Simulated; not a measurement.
# Charge state −1 of S_O in SnO2 (P4_2/mnm), part 2 of 2

Wanted: the geometry of S_O at charge −1 in SnO2 (P4_2/mnm), and the states that it brings. We take a cell of 72 host atoms with 1 O taken out and 1 S put in.

Plane-wave PAW DFT, r2SCAN; relaxation and single points of a defect supercell at fixed charge in a uniform background.

So far: Set-up; Geometry, r2SCAN.

### 2. Geometry, r2SCAN (continued)

Level of this step: plane-wave PAW DFT, r2SCAN; relaxation of all atoms of a defect supercell at fixed charge in a uniform background; PAW set soft_1.

Step by step:

| step | energy less that of the first step (eV) | largest force component (eV/Å) |
| --- | --- | --- |
| 1 | 0.0000 | 8.4847 |
| 2 | -4.1021 | 1.9794 |
| 3 | -5.4264 | 0.5764 |
| 4 | -5.4729 | 0.3007 |
| 5 | -5.4840 | 0.0306 |
| 6 | -5.4843 | 0.0171 |

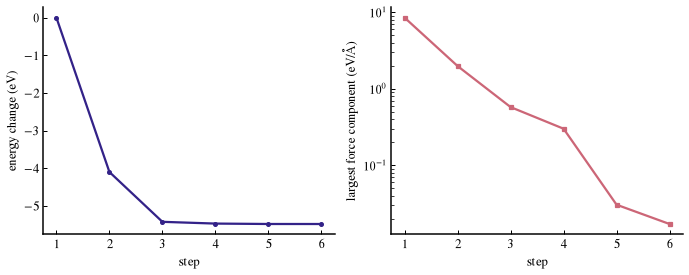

Energy and largest force along the relaxation.

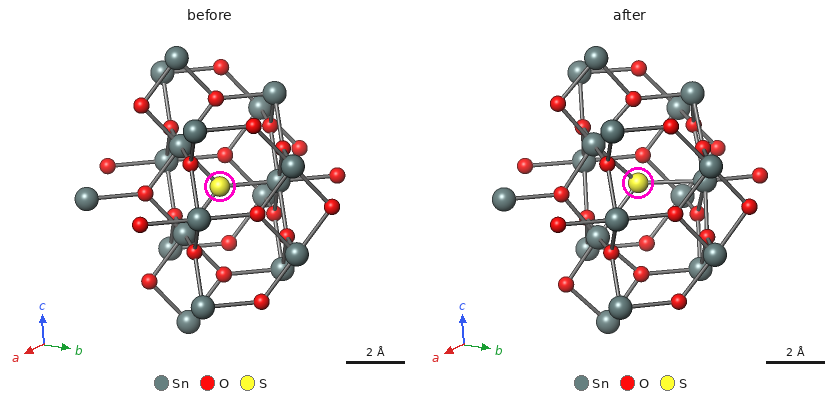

Before and after: the atoms that start within 5 Å of the centre. S28, which moves most, is ringed if it is among them.

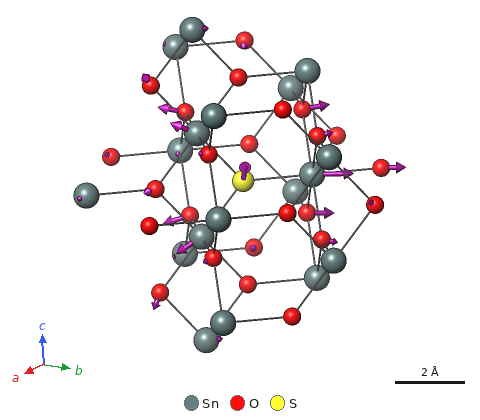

Displacements in the relaxation from the typed sites near the centre, exaggerated, the mean shift taken out; the longest in the cell stands for 0.42 Å.

The atoms that moved most (Å, from the sites as typed, ahead of the random displacement, the mean shift of all atoms taken out):

| atom | dx | dy | dz | length |
| --- | --- | --- | --- | --- |
| S28 | -0.349 | -0.225 | 0.000 | 0.415 |
| Sn25 | -0.157 | 0.250 | 0.000 | 0.295 |
| O18 | 0.124 | -0.150 | 0.050 | 0.201 |
| O12 | 0.124 | -0.149 | -0.048 | 0.200 |
| O35 | -0.137 | 0.139 | 0.019 | 0.196 |
| O29 | -0.137 | 0.138 | -0.021 | 0.195 |
| Sn62 | 0.133 | -0.107 | -0.090 | 0.193 |
| Sn68 | 0.132 | -0.107 | 0.090 | 0.193 |

The largest force component ends at 0.0171 eV/Å, within the tolerance of 0.02 eV/Å. The energy fell by 5.48 eV, counted from the randomly displaced start.

Neighbours of S28 at the end:

| atom | distance (Å) |
| --- | --- |
| Sn25 | 2.307 |
| Sn68 | 2.341 |
| Sn62 | 2.341 |
| O45 | 2.810 |
| O12 | 2.833 |
| O18 | 2.835 |
| O35 | 2.850 |
| O29 | 2.850 |

### 3. Single point

Defect states can disperse in a cell of this size, so the energy is taken again at a 2×2×2 shifted mesh, on the relaxed structure. This run also reports how far each state near the gap is spread, and the spin density at the nuclei.

The sampling is now a 2×2×2 shifted mesh.

File qm1_M1.point/input.yaml:

```yaml
crystal:
  checkpoint: "../qm1_M1.relax.run"
  host: checkpoint
total_charge: -1
basis:
  ecutwfc: 500
  xc_grid: 2
hamiltonian:
  xc: r2scan
  pseudopotentials: { kind: paw, paw: { folder: soft_1 } }
kpoints:
  mp_grid: { grid: [2, 2, 2], shift: [0.5, 0.5, 0.5] }
magnetization:
  spin_polarized: true
  initial_magnetization: 1
  spin_locking: { lock_magnetization: hard }
scf:
  occupations: { method: fermi_dirac, width: 0.01 }
  max_iter: 80
output:
  forces: true
  eigenvalues: true
  charged_corrections:
    epsilon: [4.6, 4.6, 4.91]
    static_epsilon: [13.48, 13.48, 10.42]
    defect_position: [0.402971, 0.597029, 0.5]
  eigenstates: { localisation: true }
  populations: true
  efg: {}
  band_densities: [{ bands: [v1, v1] }, { bands: [c1, c1] }]
  write_density: true
  write_potential: true
  volumetric_format: npy
  elf: true
checkpoint:
  read: "../qm1_M1.relax.run"
  write: "../qm1_M1.point.run"
  compress: false
  write_wavefunctions: false
  write_every: 100000
```

On the command line:

```sh
> dft run input.yaml --threads 4 --pin off --max-ram 15073MiB --backend cpu --events-out ev --progress --plain --runs-dir out
```

Numbers of over 12 decimals in the logs are rounded to 6 here.

The program printed:

```text
[...]
crystal.checkpoint: the structure is that of <dir>, a `relax` run, at its step 6: its result, under r2scan at a charge of -1 e; 72 atoms read, 0 with a starting moment; crystal.structure_sha256 for this input is
Sn: output.efg is read without spin–orbit coupling, which moves field gradients at and beside such atoms by some per cent and up to a factor of two; PAW files take it under magnetization.noncollinear and magnetization.spin_orbit
[...]
Crystal: 72 atoms, lattice volume = 869.415 Å³
Basis set: ecut = 500 eV, 22119 PW (Γ), exchange–correlation on 144×144×144 points (8 copies of the dense FFT grid, shifted against one another)
Bands: 385, of which v1, the nominal top of the filled ones, is band 313 counted from 1 (312 counted from 0)
Symmetry: 1 space group operations
[...]
k-points: 4 of 8 (time reversal used)
[...]
Stability of the state it starts from, as read at its close in the collinear treatment: not read, because the mixer in use, unlike msr1, does not test its closes by its own steps (another_mixer); its run was given moments
Starting moments: Σ|m| = 1 μB on 72 of 72 sites; this step starts from the density that it was given
[...]
SCF iter   8: F=-172554.163056 eV  HF=-172554.163056 eV  |F-HF|=2.60e-8  |Δ(HF+E_count)|=   1.23e-8  Δρ=1.09e-6 (↑9.95e-7 ↓1.09e-6)  dr2=1.90e-8  dr2_τ=2.92e-10  dr2_m=1.57e-10  M=1.000 μB ∫|m|=1.057 μB  ethr=9.88e-12  ⟨swp⟩=8.0  Hψ=16792  notcnv=0
SCF 1 converged in 8 iterations: F = -172554.163056 eV  dr2 = 1.90e-8
[...]
this state was not tested for a lower state beside it, because the mixer in use, unlike msr1, does not test its closes by its own steps (another_mixer; see scf.mixing.algorithm and scf.lower_state_search)
SCF converged after 8 iterations
Magnetization: 1.0000 μB (313.0000 up, 312.0000 down)
Absolute magnetization: 1.0385 μB (∫|ρ↑−ρ↓|, with the PAW one-centre terms)
[...]
Per-site moments (μB) at R_I (Å): [(0.00680502, 0.839560), (0.00732371, 0.841334), (0.008428, 0.852599), [... 69 left out ...]
Free energy (F): -172554.163056 eV
[...]
Internal energy: -172554.163056 eV  (E = F + TS)
E sigma→0 (E₀):  -172554.163056 eV
Fermi energy:    12.035567 (↑ 12.748340, ↓ 10.772691) eV
[...]
--- Forces (eV/Å), atoms counted from 1 ---
  atom   1  Sn     0.00767874     0.00238973     0.00444942
  atom   2  Sn     0.00345026     0.00350746     0.00080385
  [... 9 atoms left out ...]
  atom  12  O     -0.01163084    -0.01582518    -0.02069671
  [... 12 atoms left out ...]
  atom  25  Sn     0.01822354    -0.01315502     0.00006552
  [... 2 atoms left out ...]
  atom  28  S     -0.01508250    -0.00988142     0.00117268
  [... 1 atom left out ...]
  atom  30  O     -0.00977655    -0.00378397    -0.01908370
  [... 5 atoms left out ...]
  atom  36  O     -0.01160140     0.00015541    -0.01327752
  [... 8 atoms left out ...]
  atom  45  O      0.01504037    -0.00490841    -0.00098124
  [... 16 atoms left out ...]
  atom  62  Sn    -0.01801224     0.00343943     0.01342994
  [... 2 atoms left out ...]
  atom  65  O      0.01186104     0.00812245     0.01287326
  [... 2 atoms left out ...]
  atom  68  Sn    -0.01173528     0.00732548    -0.00767745
  [... 2 atoms left out ...]
  atom  71  O      0.02040041     0.01142809     0.01979971
  [... 1 atom left out ...]
  max |Σ_I F_I| component: 3.25e-3 eV/Å
--- PAW observables at the nuclei: V_zz in 10²¹ V/m², potentials from the cell's mean, atoms counted from 1 ---
  [... 22 lines on atoms farther from the defect left out ...]
  atom  12  O  V_zz =   -10.452313   η = 0.1438   by run symmetry: allowed
            electrostatic potential = -627.443272 V   contact ρ = 2156.079987 e/Å³   contact ρ_s (e/Å³): all electrons +0.432419, valence +0.425733
  [... 24 lines on atoms farther from the defect left out ...]
  atom  25  Sn V_zz =   -13.972934   η = 0.7094   by run symmetry: allowed
[...]
atom  28  S  V_zz =   -11.472205   η = 0.2108   by run symmetry: allowed
[...]
atom  30  O  V_zz =   -10.400566   η = 0.0752   by run symmetry: allowed
[...]
atom  36  O  V_zz =   -10.403133   η = 0.0763   by run symmetry: allowed
[...]
atom  45  O  V_zz =   -10.276147   η = 0.1373   by run symmetry: allowed
[...]
atom  62  Sn V_zz =   -11.372338   η = 0.4309   by run symmetry: allowed
[...]
atom  65  O  V_zz =   -10.298252   η = 0.1349   by run symmetry: allowed
[...]
atom  68  Sn V_zz =   -11.356100   η = 0.4317   by run symmetry: allowed
[...]
atom  71  O  V_zz =   -10.302011   η = 0.1377   by run symmetry: allowed
[...]
F Makov-Payne    = n/a  (the rows are of the electrons' constant alone; dft place-levels tells what screens the charge)
[...]
--- Band table (eV; the first three rows and the last of 8) ---
[...]
[... further k-points left out ...]
--- Löwdin populations: 72 sites ---
  site symbol       q [e]    m [muB]
     0     Sn     12.1721     0.0232
     1     Sn     12.1604     0.0244
  [... 9 atoms left out ...]
    11      O      6.8740     0.0086
  [... 12 atoms left out ...]
    24     Sn     12.2998     0.0239
  [... 2 atoms left out ...]
    27      S      6.3453     0.0169
  [... 1 atom left out ...]
    29      O      6.8715     0.0078
  [... 5 atoms left out ...]
    35      O      6.8715     0.0078
  [... 8 atoms left out ...]
    44      O      6.8687     0.0071
  [... 16 atoms left out ...]
    61     Sn     12.3066     0.0219
  [... 2 atoms left out ...]
    64      O      6.8729     0.0082
  [... 2 atoms left out ...]
    67     Sn     12.3066     0.0219
  [... 2 atoms left out ...]
    70      O      6.8729     0.0083
  [... 1 atom left out ...]
  spilling = 0.005132 (of n_electrons = 625.000000)
--- Band densities, each state counted as filled ---
  window                                       electrons  max residual (eV)  cut levels
  bands: [v1, v1]                    1.000000 + 1.000000             2.0e-4           0
  bands: [c1, c1]                    1.000000 + 1.000000             5.6e-5           0
```

Wall time 6.2 min (4 threads of Arm Neoverse V2, shared host); peak memory 8 GiB; 24 min of CPU time.

In the SCF lines HF is the Harris–Foulkes energy and dr2 the Hartree energy of the density residual, in eV; the loop may stop once dr2 is under the threshold and the program's other checks hold. Hψ counts applications of the Hamiltonian.

Under r2SCAN at a 2×2×2 shifted mesh the largest force component on this structure is 0.02 eV/Å.

From eigenstates.tsv, first k-point; energies on the run's zero. The participation number counts the atoms that a state is spread over, of 72; bands count from 0.

| spin | band | energy (eV) | occupation | participation | largest share on | share |
| --- | --- | --- | --- | --- | --- | --- |
| down | 306 | 8.564 | 1.00 | 29.8 | O21 | 0.08 |
| down | 307 | 8.604 | 1.00 | 35.2 | O24 | 0.05 |
| down | 308 | 8.826 | 1.00 | 34.3 | S28 | 0.09 |
| down | 309 | 8.926 | 1.00 | 12.5 | S28 | 0.19 |
| down | 310 | 8.973 | 1.00 | 16.4 | S28 | 0.18 |
| down | 311 | 9.480 | 1.00 | 3.6 | S28 | 0.52 |
| down | 312 | 12.053 | 0.00 | 69.3 | Sn7 | 0.02 |
| down | 313 | 13.562 | 0.00 | 67.5 | Sn26 | 0.02 |
| down | 314 | 13.611 | 0.00 | 67.5 | Sn8 | 0.02 |
| down | 315 | 13.775 | 0.00 | 68.4 | Sn61 | 0.03 |
| down | 316 | 14.260 | 0.00 | 58.9 | Sn7 | 0.04 |
| up | 307 | 8.586 | 1.00 | 35.2 | O24 | 0.05 |
| up | 308 | 8.807 | 1.00 | 34.2 | S28 | 0.09 |
| up | 309 | 8.907 | 1.00 | 12.5 | S28 | 0.19 |
| up | 310 | 8.954 | 1.00 | 16.4 | S28 | 0.18 |
| up | 311 | 9.457 | 1.00 | 3.6 | S28 | 0.52 |
| up | 312 | 12.004 | 1.00 | 69.3 | Sn7 | 0.02 |
| up | 313 | 13.516 | 0.00 | 67.5 | Sn26 | 0.02 |
| up | 314 | 13.565 | 0.00 | 67.5 | Sn8 | 0.02 |
| up | 315 | 13.729 | 0.00 | 68.4 | Sn61 | 0.03 |
| up | 316 | 14.214 | 0.00 | 58.9 | Sn7 | 0.04 |
| up | 317 | 14.518 | 0.00 | 33.6 | S28 | 0.08 |

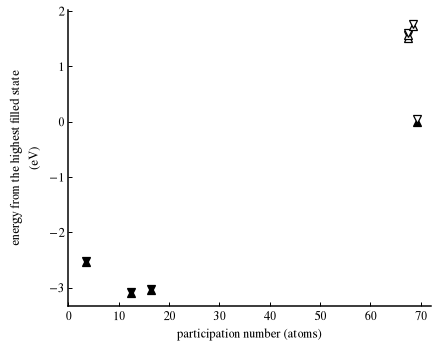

States next to the filling edge at the first k-point: energy against spread. Filled marks are occupied, open marks empty; triangles up and down are the spins.

Under r2SCAN at the first k-point of a 2×2×2 shifted mesh, the highest filled state is spin up, spread over 69 of 72 atoms, and the lowest empty one, 0.05 eV above it, is spin down, spread over 69 of 72 atoms.

Valence electrons by atom (Löwdin), nearest atoms first, with the excess over far atoms of the same element, which can also hold differences between inequivalent host sites (the log counts sites from 0):

| atom | distance from the centre (Å) | electrons | excess |
| --- | --- | --- | --- |
| S28 | 0.42 | 6.345 | - |
| Sn68 | 2.24 | 12.307 | 0.141 |
| Sn62 | 2.24 | 12.307 | 0.141 |
| Sn25 | 2.35 | 12.300 | 0.134 |
| O45 | 2.68 | 6.869 | -0.003 |
| O71 | 2.94 | 6.873 | 0.001 |
| O65 | 2.94 | 6.873 | 0.001 |
| O36 | 2.99 | 6.871 | 0.000 |

The atoms' spheres hold 0.58 of the 1 μB, none over 0.02 μB.

Contact couplings A = (2/3) μ0 ge μB gN μN ρs / (2S h), for each element's most abundant magnetic isotope:

| atom | isotope | distance from the centre (Å) | contact spin density (e/Å³) | A (MHz) |
| --- | --- | --- | --- | --- |
| Sn7 | 119Sn | 3.59 | 6.69 | -1661.5 |
| Sn61 | 119Sn | 3.61 | 6.28 | -1559.0 |
| Sn32 | 119Sn | 4.26 | 5.88 | -1461.2 |
| Sn26 | 119Sn | 4.26 | 5.88 | -1460.5 |
| Sn14 | 119Sn | 5.73 | 5.70 | -1416.0 |
| Sn8 | 119Sn | 5.73 | 5.69 | -1414.4 |
| Sn19 | 119Sn | 3.80 | 5.67 | -1407.1 |
| Sn31 | 119Sn | 3.80 | 5.67 | -1407.1 |
| Sn20 | 119Sn | 6.20 | 5.48 | -1362.4 |
| Sn44 | 119Sn | 4.27 | 5.41 | -1344.3 |

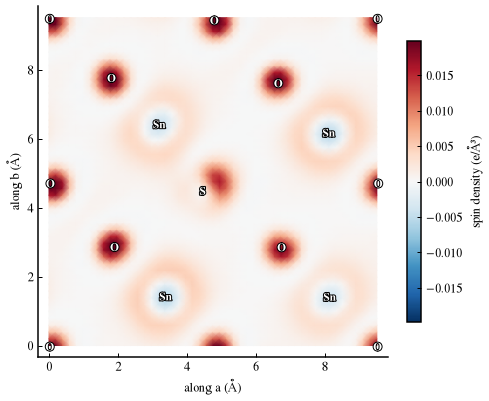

Spin density in the ab plane at fractional z = 0.500, through the centre, with atoms of Sn and O and S within 0.45 Å of it.

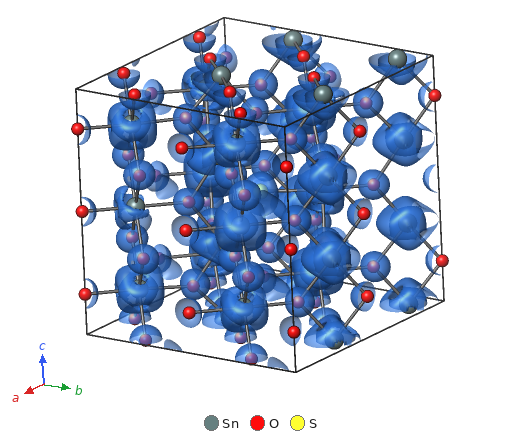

Surfaces of spin density = ±0.003 e/Å³, which hold about 50 % of the integral of its size. The two colours are the two signs. Bonds to atoms that aren't drawn are left out.

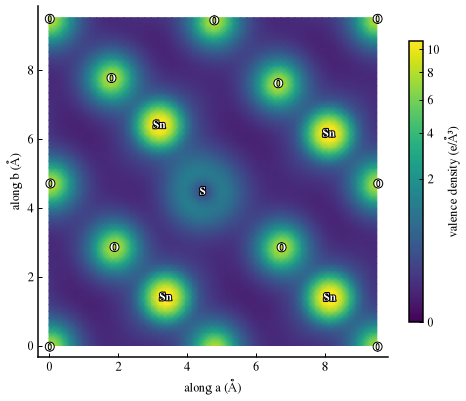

Valence density in the ab plane at fractional z = 0.500, through the centre, with atoms of Sn and O and S within 0.45 Å of it. It is the smooth field of the valence electrons, not physical close to the nuclei. The colour scale is stretched toward low values.

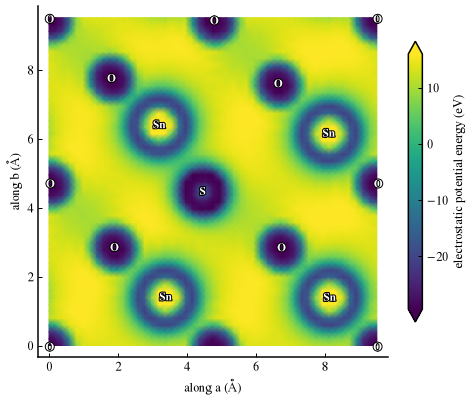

Electrostatic potential energy in the ab plane at fractional z = 0.500, through the centre, with atoms of Sn and O and S within 0.45 Å of it. With pseudopotentials it is smooth inside the atoms' cores, unlike the true potential.

From the caveats of place-levels on the r2SCAN run of this state at a 2×2×2 shifted mesh, each cut to its opening words:

- charge −1 (1 μB): it parts from the run at its places by a charge that spreads by about 4.6 Å along one vector (1.6 Å or more is wide), by its potential at epsilon [4.6, 4.6, [...]
- charge −1 (1 μB): a band-filling correction moves a carrier to the host's band edge, which changes its energy by -1.192 eV
- charge −1 (1 μB): its displacements don't fall off away from the defect: farther atoms stand 0.045 Å off the host's places
- charge −1 (1 μB): flagged: stability check not made

### 4. Outcome

| Property | Result |
| --- | --- |
| charge | −1 |
| total moment | 1.00 μB, locked in the input |
| energy gained in the first finished relaxation of this state as set up | 5.48 eV, from the randomly displaced start |
| largest displacement from the ideal sites | 0.42 Å |
| neighbours of S28 | Sn 2.31, Sn 2.34, Sn 2.34, O 2.81, O 2.83, O 2.84, O 2.85, O 2.85 Å |
| move of S28 off its site | 0.42 Å |
| highest filled state at the first k-point | spin up, spread over 69 of 72 atoms |
| lowest empty state at the first k-point | 0.05 eV above it, spin down, spread over 69 of 72 atoms |

In words: At charge −1 the cell relaxes by 5.48 eV from its start (a figure that depends in part on that start) in its first finished relaxation; after the last one (r2SCAN) atoms stand up to 0.42 Å from the ideal sites; at the first k-point the highest filled state is spread over 69 of 72 atoms and the lowest empty one lies 0.05 eV above it. place-levels (r2SCAN) holds charge −1 at 1 μB, and puts (0/−1) at 1.81 eV (with band filling) above the valence top, with a gap of 1.80 eV. The energy fell by 5.484 eV from the randomly displaced start; against the sites as typed, S28 ends farthest off, by 0.42 Å, once the mean shift is taken out. Against a neutral run at the same places, place-levels reads the difference in charge as wide (4.59 Å where it is widest against the cell, wide from 1.65 Å); the carrier so read can be that of either run. Under r2SCAN at a 2×2×2 shifted mesh, the place-levels run that reads this state adds a band-filling term of -1.19 eV, which it does where it finds carriers beyond a band edge of the host. Under r2SCAN the spin or a carrier reads as spread out; as far as it is, those hyperfine couplings shrink as the cell grows and aren't those of a centre alone. Limits: r2SCAN makes the gap too small and tends to spread out bound carriers; spin–orbit coupling, which can matter with heavy atoms, is left out.

[Logs are printed without paths, hosts, clocks, repeated set-up lines and the standing remarks that a program may print on its own settings, such as how far it seeks lower states.]

[Hosts, paths, dates, database ids (printed as entryN), source tags and the programs' standing remarks are cut or masked in the printed files.]

[A defect's name tells the site on which it was built; relaxed atoms can leave that site.]

[For some hosts the program warned that the k-mesh of the response run may be too coarse for force constants and the static dielectric constant; such warnings are not shown here.]
